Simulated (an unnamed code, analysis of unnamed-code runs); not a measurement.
# N_i (6-fold void) in AlN (F-43m), charge −3, part 2 of 2

Wanted: the geometry of N_i (6-fold void) at charge −3 in AlN (F-43m), and the states that it brings. We take a cell of 54 host atoms with 1 N put in.

unnamed code; plane-wave PAW DFT, PBE; relaxation and single points of a defect supercell at fixed charge in a uniform background.

So far: The structure; Relaxing the atoms, PBE.

### 2. Relaxing the atoms, PBE (continued)

Level of this step: plane-wave PAW DFT, PBE; relaxation of all atoms of a defect supercell at fixed charge in a uniform background; PAW set soft_1 (unnamed code).

Relaxation path:

| step | energy less that of the first step (eV) | largest force component (eV/Å) |
| --- | --- | --- |
| 1 | 0.0000 | 6.3134 |
| 2 | -2.8005 | 4.8160 |
| 3 | -4.8903 | 1.1232 |
| 4 | -5.4204 | 1.2229 |
| 5 | -5.9163 | 1.3212 |
| 6 | -6.2943 | 0.8468 |
| 7 | -6.6971 | 0.7929 |
| 8 | -6.8081 | 0.5023 |
| 9 | -6.8258 | 0.4703 |
| 10 | -6.8792 | 0.2447 |
| 11 | -6.8869 | 0.1244 |
| 12 | -6.8901 | 0.0571 |
| 13 | -6.8897 | 0.0598 |
| 14 | -6.8910 | 0.0101 |
| 15 | -6.8910 | 0.0022 |

Relaxation step 13 was tried and not accepted.

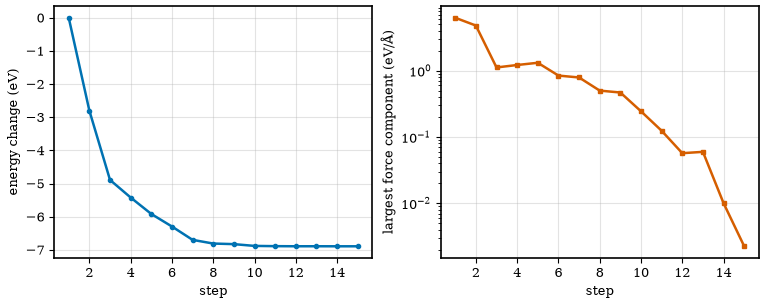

Energy and largest force along the relaxation.

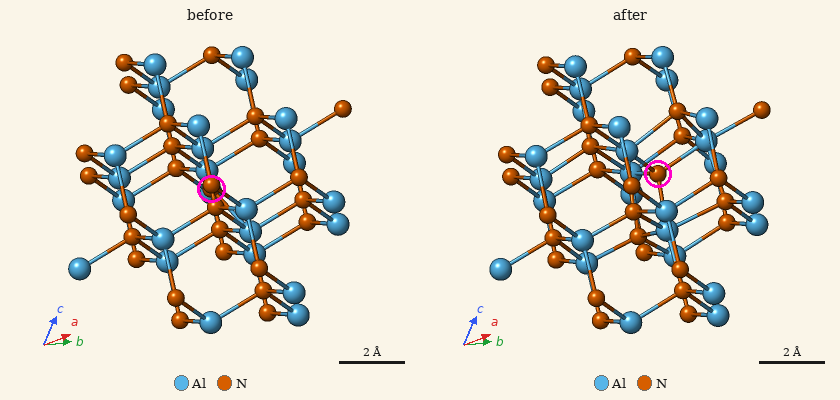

Before and after: the atoms that start within 5 Å of the centre. N55, which moves most, is ringed if it is among them.

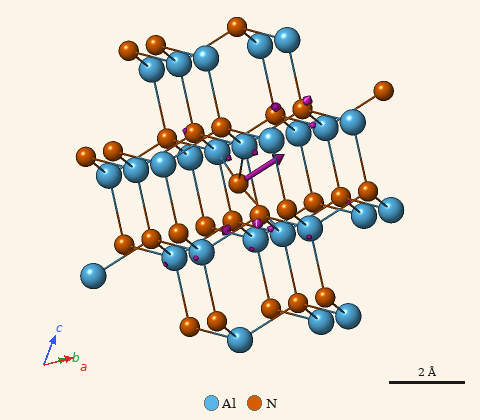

Displacements in the relaxation from the typed sites near the centre, exaggerated, the mean shift taken out; the longest in the cell stands for 0.94 Å.

The atoms that moved most (Å, from the sites as typed, ahead of the random displacement, the mean shift of all atoms taken out):

| atom | dx | dy | dz | length |
| --- | --- | --- | --- | --- |
| N55 | 0.540 | 0.540 | 0.540 | 0.936 |
| N44 | -0.010 | -0.257 | -0.010 | 0.258 |
| N2 | -0.257 | -0.010 | -0.010 | 0.258 |
| N46 | 0.237 | -0.010 | -0.010 | 0.238 |
| N4 | -0.010 | 0.237 | -0.010 | 0.238 |
| Al9 | -0.020 | -0.020 | -0.138 | 0.141 |
| Al7 | 0.000 | 0.000 | -0.138 | 0.138 |
| Al45 | -0.020 | 0.000 | 0.118 | 0.119 |

The largest force component ends at 0.0022 eV/Å, within the tolerance of 0.01 eV/Å. The energy fell by 6.89 eV, counted from the randomly displaced start.

Neighbours of N55 at the end:

| atom | distance (Å) |
| --- | --- |
| Al7 | 1.824 |
| Al9 | 1.824 |
| Al45 | 1.824 |
| Al3 | 1.824 |
| N40 | 2.278 |
| N8 | 2.278 |
| N2 | 2.448 |
| N4 | 2.448 |
| N46 | 2.448 |
| N44 | 2.449 |

### 3. Single point

Defect states can disperse in a cell of this size, so the energy is taken again at a 2×2×2 shifted mesh, on the relaxed structure. This run also reports how far each state near the gap is spread, and the spin density at the nuclei.

The sampling is now a 2×2×2 shifted mesh.

qm3_M2.point/input.yaml reads:

```yaml
crystal:
  checkpoint: "../qm3_M2.relax_smeared.run"
  host: checkpoint
total_charge: -3
basis:
  ecutwfc: 420
  xc_grid: 2
hamiltonian:
  xc: pbe
  pseudopotentials: { kind: paw, paw: { folder: soft_1 } }
kpoints:
  mp_grid: { grid: [2, 2, 2], shift: [0.5, 0.5, 0.5] }
magnetization:
  spin_polarized: true
  initial_magnetization: 2
  spin_locking: { lock_magnetization: hard }
scf:
  occupations: { method: fermi_dirac, width: 0.01 }
  max_iter: 60
output:
  forces: true
  eigenvalues: true
  charged_corrections:
    epsilon: 4.64
    static_epsilon: 8.51
    defect_position: [0.875, 0.208333, 0.208333]
  eigenstates: { localisation: true }
  populations: true
  efg: {}
  band_densities: [{ bands: [v1, v1] }, { bands: [c1, c1] }]
  write_density: true
  write_potential: true
  volumetric_format: npy
checkpoint:
  read: "../qm3_M2.relax_smeared.run"
  write: "../qm3_M2.point.run"
  compress: false
  write_wavefunctions: false
  write_every: 100000
```

Run with:

```
$ dft run input.yaml --threads 4 --pin off --max-ram 7536MiB --backend cpu --events-out ev --progress --plain --runs-dir out
```

Numbers of over 12 decimals in the logs are rounded to 6 here.

The program printed:

```text
[...]
Warning: the atoms were moved onto the symmetric positions of the space group found under crystal.symmetry.tolerance 1.0e-5 (fractional; [...]
Warning: at least one further symmetry operation maps every atom of the structure, as the run holds it, onto an atom to within 2.73e-5 (fractional), and is not used: no operation is sought that the atoms, as the run holds them, miss by more than 2.00e-5, [...]
Warning: crystal.symmetry: narrowed to the stabiliser of the k-point mesh — unitary ops 2 → 1; [...]
Warning: checkpoint.read: the run can stay near the saved state's solution: 50 site(s) moved relative to the saved geometry (max |Δs| = 9.214e-6 fractional); [...]
crystal.checkpoint: the structure is that of <dir>, a `relax` run, at its step 15: its result, under pbe at a charge of -3 e; 55 atoms read, 0 with a starting moment; crystal.structure_sha256 for this input is
[...]
Crystal: 55 atoms, lattice volume = 575.972 Å³
Basis set: ecut = 420 eV, 11191 PW (Γ), exchange–correlation on 128×128×128 points (8 copies of the dense FFT grid, shifted against one another)
Bands: 168, of which v1, the nominal top of the filled ones, is band 112 counted from 1 (111 counted from 0)
Symmetry: 1 space group operations
k-points: 4 of 8 (time reversal used)
[...]
Starting moments: Σ|m| = 2 μB on 55 of 55 sites; this step starts from the density that it was given
[...]
iter 1 solved again at ethr=1.98e-4 eV; its pass at ethr=3.10e-3 eV (dr2=4.44e-1 eV) is discarded
[...]
SCF iter   9: F=-25302.613934 eV  HF=-25302.613934 eV  |F-HF|=2.25e-9  |Δ(HF+E_count)|=   2.24e-8  Δρ=4.27e-7 (↑4.27e-7 ↓4.27e-7)  dr2=3.74e-9  dr2_m=1.17e-10  M=2.000 μB ∫|m|=2.108 μB  ethr=1.23e-11  ⟨swp⟩=6.1  Hψ=5303  notcnv=0
SCF 1 converged in 9 iterations: F = -25302.613934 eV  dr2 = 3.74e-9
[...]
SCF converged after 9 iterations
Stability checked in part: among states of this total moment the steps that led to this state did not find it unstable. No probe was made; neither looks for a lower state of another moment (fixed_total_moment; see scf.lower_state_search)
Magnetization: 2.0000 μB (113.0000 up, 111.0000 down)
Absolute magnetization: 2.1102 μB (∫|ρ↑−ρ↓|, with the PAW one-centre terms)
[...]
Per-site moments (μB) at R_I (Å): [(0.0026034, 0.747958), (0.00191998, 0.747925), (0.00402446, 0.752319), [... 52 left out ...]
Free energy (F): -25302.613934 eV
[...]
Internal energy: -25302.613933 eV  (E = F + TS)
E sigma→0 (E₀):  -25302.613933 eV
Entropy (-TS):   -0.000001 eV (-0.000 meV/atom)
Fermi energy:    10.311648 (↑ 11.076573, ↓ 9.143316) eV
[...]
--- Forces (eV/Å), atoms counted from 1 ---
  atom   1  Al     0.00356706    -0.06107597    -0.08419681
  atom   2  N      0.02689948     0.00330892     0.00642794
  atom   3  Al     0.04282175    -0.05345587     0.04008744
  [... 3 atoms left out ...]
  atom   7  Al     0.04039362     0.03990856    -0.04958605
  [... 1 atom left out ...]
  atom   9  Al    -0.05365502    -0.05413539    -0.05312626
  [... 28 atoms left out ...]
  atom  38  N     -0.00061856    -0.00057119     0.01381938
  atom  39  Al    -0.01824255    -0.01793835     0.01483220
  atom  40  N      0.00693960     0.00593215    -0.12778854
  [... 3 atoms left out ...]
  atom  44  N      0.00424417     0.02834309     0.00627620
  atom  45  Al    -0.05364375     0.04301275     0.04009873
  [... 9 atoms left out ...]
  atom  55  N      0.00942147     0.00789851     0.00052835
  max |Σ_I F_I| component: 1.02e-5 eV/Å
--- PAW observables at the nuclei: V_zz in 10²¹ V/m², potentials from the cell's mean, atoms counted from 1 ---
  [... 2 lines on atoms farther from the defect left out ...]
  atom   2  N  V_zz =    -2.339422   η = 0.3109   by run symmetry: allowed
            electrostatic potential = -517.256806 V   contact ρ = 1415.227325 e/Å³   contact ρ_s (e/Å³): all electrons +0.080301, valence +0.080267
  atom   3  Al V_zz =    -3.849209   η = 0.3622   by run symmetry: allowed
[...]
atom   7  Al V_zz =    -3.846815   η = 0.3614   by run symmetry: allowed
[...]
atom   9  Al V_zz =    -3.848340   η = 0.3619   by run symmetry: allowed
[...]
atom  38  N  V_zz =    +0.237576   η = 0.4880   by run symmetry: allowed
[...]
atom  39  Al V_zz =    -0.868216   η = 0.4287   by run symmetry: allowed
[...]
atom  40  N  V_zz =    +0.663675   η = 0.6309   by run symmetry: allowed
[...]
atom  44  N  V_zz =    -2.338885   η = 0.3111   by run symmetry: allowed
[...]
atom  45  Al V_zz =    -3.850390   η = 0.3624   by run symmetry: allowed
[...]
atom  55  N  V_zz =    +9.138832   η = 0.0026   by run symmetry: allowed
[...]
--- Charged-cell corrections in eV (Makov–Payne, q = -3.000 e, ε = 4.640 of the electrons, 8.510 with the ions) ---
[...]
E_corr1          = +4.847882  (monopole, q²α_M/2εL)
  F Makov-Payne    = n/a  (the rows are of the electrons' constant alone; dft place-levels tells what screens the charge)
[...]
--- Band table (eV; the first three rows and the last of 8) ---
[...]
[... further k-points left out ...]
--- Löwdin populations: 55 sites ---
  site symbol       q [e]    m [muB]
     0     Al      1.9993     0.0294
     1      N      6.0201     0.0056
     2     Al      1.9755     0.0075
  [... 3 atoms left out ...]
     6     Al      1.9757     0.0078
  [... 1 atom left out ...]
     8     Al      1.9755     0.0077
  [... 28 atoms left out ...]
    37      N      6.0144     0.0076
    38     Al      1.9968     0.0359
    39      N      5.9494     0.1838
  [... 3 atoms left out ...]
    43      N      6.0201     0.0056
    44     Al      1.9756     0.0075
  [... 9 atoms left out ...]
    54      N      5.9619     0.5688
  spilling = 0.008323 (of n_electrons = 224.000000)
--- Band densities, each state counted as filled ---
  window                                       electrons  max residual (eV)  cut levels
  bands: [v1, v1]                    1.000000 + 1.000000             1.1e-4           0
  bands: [c1, c1]                    1.000000 + 1.000000             1.2e-4           0
```

Run time: 59 s. Hardware: 4 threads of Arm Neoverse V2, shared host; peak memory 2.2 GiB.

Under PBE at a 2×2×2 shifted mesh the largest force component on this structure is 0.13 eV/Å, so it isn't at rest in these settings.

States next to the filling edge at the first k-point, on the run's own zero (eigenstates.tsv). The participation number counts the atoms that a state is spread over, of 55; bands count from 0.

| spin | band | energy (eV) | occupation | participation | largest share on | share |
| --- | --- | --- | --- | --- | --- | --- |
| down | 105 | 6.712 | 1.00 | 14.2 | N8 | 0.18 |
| down | 106 | 6.712 | 1.00 | 14.3 | N46 | 0.13 |
| down | 107 | 6.936 | 1.00 | 14.5 | N12 | 0.14 |
| down | 108 | 6.946 | 1.00 | 16.5 | N16 | 0.12 |
| down | 109 | 8.437 | 1.00 | 5.0 | N55 | 0.41 |
| down | 110 | 8.529 | 1.00 | 5.5 | N55 | 0.38 |
| down | 111 | 9.653 | 0.00 | 4.3 | N55 | 0.42 |
| down | 112 | 11.209 | 0.00 | 48.3 | Al37 | 0.03 |
| down | 113 | 11.385 | 0.00 | 51.0 | Al37 | 0.03 |
| down | 114 | 11.405 | 0.00 | 50.1 | Al37 | 0.03 |
| down | 115 | 11.500 | 0.00 | 49.7 | N36 | 0.03 |
| up | 107 | 6.904 | 1.00 | 13.2 | N12 | 0.16 |
| up | 108 | 6.924 | 1.00 | 17.1 | N28 | 0.12 |
| up | 109 | 8.249 | 1.00 | 5.2 | N55 | 0.40 |
| up | 110 | 8.362 | 1.00 | 5.9 | N55 | 0.36 |
| up | 111 | 8.620 | 1.00 | 4.5 | N55 | 0.39 |
| up | 112 | 10.970 | 1.00 | 46.1 | Al37 | 0.03 |
| up | 113 | 11.183 | 0.00 | 49.6 | Al37 | 0.03 |
| up | 114 | 11.233 | 0.00 | 48.5 | Al37 | 0.04 |
| up | 115 | 11.334 | 0.00 | 50.5 | Al37 | 0.03 |
| up | 116 | 11.915 | 0.00 | 48.4 | Al11 | 0.04 |
| up | 117 | 11.949 | 0.00 | 48.3 | Al15 | 0.03 |

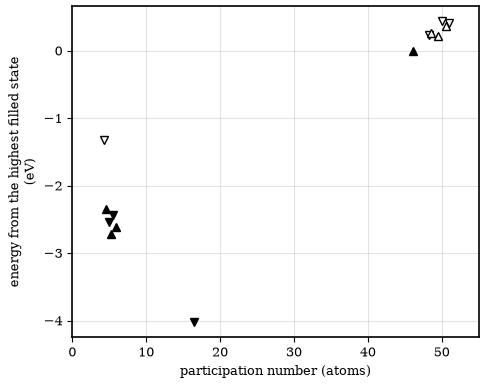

States next to the filling edge at the first k-point: energy against spread. Filled marks are occupied, open marks empty; triangles up and down are the spins.

Under PBE at the first k-point of a 2×2×2 shifted mesh, the highest filled state is spin up, spread over 46 of 55 atoms, and the lowest empty one, 1.32 eV below it, is spin down, spread over 4 of 55 atoms.

Valence electrons by atom (Löwdin), nearest atoms first, with the excess over far atoms of the same element, which can also hold differences between inequivalent host sites (the log counts sites from 0):

| atom | distance from the centre (Å) | electrons | excess |
| --- | --- | --- | --- |
| N55 | 0.94 | 5.962 | -0.058 |
| Al7 | 1.70 | 1.976 | -0.021 |
| Al3 | 1.78 | 1.976 | -0.021 |
| Al45 | 1.78 | 1.976 | -0.021 |
| N40 | 1.90 | 5.949 | -0.071 |
| N2 | 2.05 | 6.020 | 0.000 |
| N44 | 2.05 | 6.020 | 0.000 |
| Al9 | 2.76 | 1.975 | -0.021 |

The largest moments in the atoms' spheres: N55 0.41, N40 0.14, N8 0.14, Al39 0.00, Al41 0.00, Al13 0.00 μB.

Isotropic hyperfine couplings from the contact spin densities (Fermi contact term with core polarisation, no dipolar part), the largest:

| atom | isotope | distance from the centre (Å) | contact spin density (e/Å³) | A (MHz) |
| --- | --- | --- | --- | --- |
| N40 | 14N | 1.90 | 0.932 | 22.3 |
| N8 | 14N | 2.92 | 0.931 | 22.3 |
| Al39 | 27Al | 2.85 | 0.0999 | 8.6 |
| Al13 | 27Al | 4.19 | 0.0834 | 7.2 |
| Al25 | 27Al | 4.19 | 0.0834 | 7.2 |
| Al41 | 27Al | 3.59 | 0.0802 | 6.9 |
| N55 | 14N | 0.94 | 0.251 | 6.0 |
| N38 | 14N | 2.87 | 0.251 | 6.0 |
| Al35 | 27Al | 6.08 | 0.0659 | 5.7 |
| Al1 | 27Al | 2.92 | 0.0657 | 5.7 |

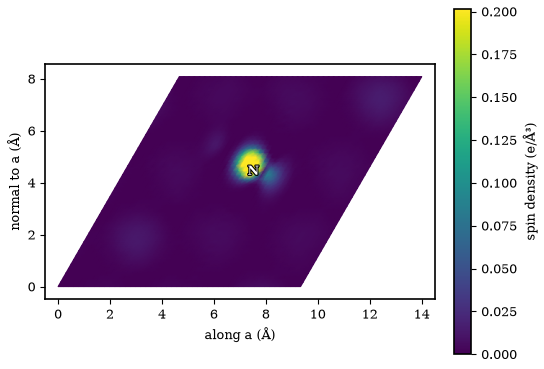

Spin density in the ac plane at fractional y = 0.208, through the centre, with atoms of N within 0.45 Å of it.

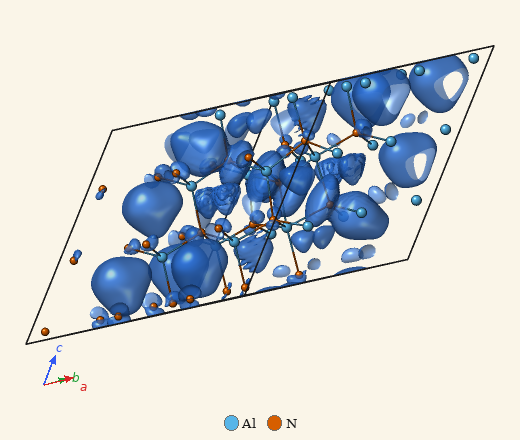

Surface of spin density = 0.0044 e/Å³, which holds about 70 % of the integral of its size. Bonds to atoms that aren't drawn are left out.

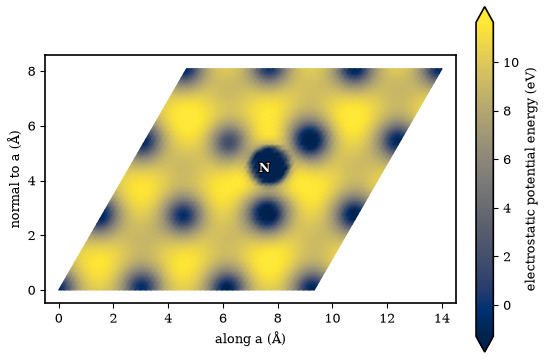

Electrostatic potential energy in the ac plane at fractional y = 0.208, through the centre, with atoms of N within 0.45 Å of it. With pseudopotentials it is smooth inside the atoms' cores, unlike the true potential.

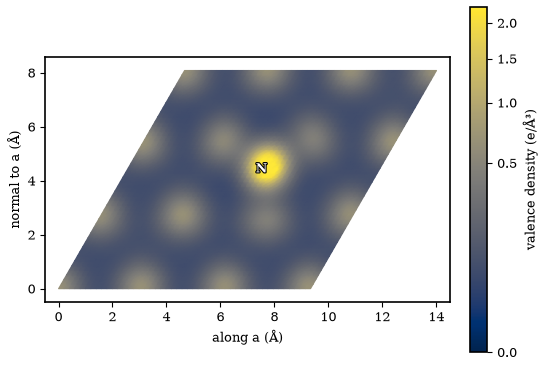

Valence density in the ac plane at fractional y = 0.208, through the centre, with atoms of N within 0.45 Å of it. It is the smooth field of the valence electrons, not physical close to the nuclei. The colour scale is stretched toward low values.

From the caveats of place-levels on the PBE run of this state at a 2×2×2 shifted mesh, each cut to its opening words:

- charge −3 (2 μB): it parts from the run at its places by a charge that spreads by about 1.9 Å along one vector (1.3 Å or more is wide), by the spins about the atoms, where the [...]
- charge −3 (2 μB): the far atoms show a dipole or second moment of the defect's charge, for which the correction takes or leaves out 0.085 eV: further moments aren't read, and [...]
- charge −3 (2 μB): its displacements don't fall off away from the defect: farther atoms stand 0.022 Å off the host's places
- charge −3 (2 μB): its moments are held at its close (magnetization.spin_locking), by a field of 0.659 eV a Bohr magneton, and its energy and levels are of the state that this [...]

### 4. What came out

- charge: −3
- total moment: 2.00 μB, locked in the input
- energy over the lowest state of this charge, uncorrected: 1.37 eV
- energy gained in the first finished relaxation of this state as set up: 6.89 eV, from the start as set up
- largest displacement from the places given at the start: 0.94 Å
- neighbours of N55: Al 1.82, Al 1.82, Al 1.82, Al 1.82, N 2.28, N 2.28 Å
- highest filled state at the first k-point: spin up, spread over 46 of 55 atoms
- lowest empty state at the first k-point: 1.32 eV below it, spin down, spread over 4 of 55 atoms

In words: At charge −3 the cell relaxes by 6.89 eV from its start (a figure that depends in part on that start) in its first finished relaxation; after the last one (PBE) atoms stand up to 0.94 Å from the places given at the start; at the first k-point the highest filled state is spread over 46 of 55 atoms and the lowest empty one lies 1.32 eV below it. place-levels (PBE) holds charge −3 at 0 μB (lowest) and 2 μB (1.14 eV over the lowest). Another run of this charge, with another spin or start, lies 1.37 eV lower under PBE at a 2×2×2 shifted mesh, so this is not the ground state. The energy fell by 6.891 eV from the randomly displaced start; against the sites as typed, N55 ends farthest off, by 0.94 Å, once the mean shift is taken out. N55 ends 0.94 Å from where it was put, so the defect's name tells the start alone. Limits: PBE makes the gap too small and tends to spread out bound carriers; force components of up to 0.13 eV/Å remain in a run at the final settings.

[Logs are printed without paths, hosts, clocks, repeated set-up lines and the standing remarks that a program may print on its own settings, such as how far it seeks lower states.]

[Hosts, paths, dates, database ids (printed as entryN), source tags and the programs' standing remarks are cut or masked in the printed files.]

[A defect's name tells the site on which it was built; relaxed atoms can leave that site.]

[For some hosts the program warned that the k-mesh of the response run may be too coarse for force constants and the static dielectric constant; such warnings are not shown here.]
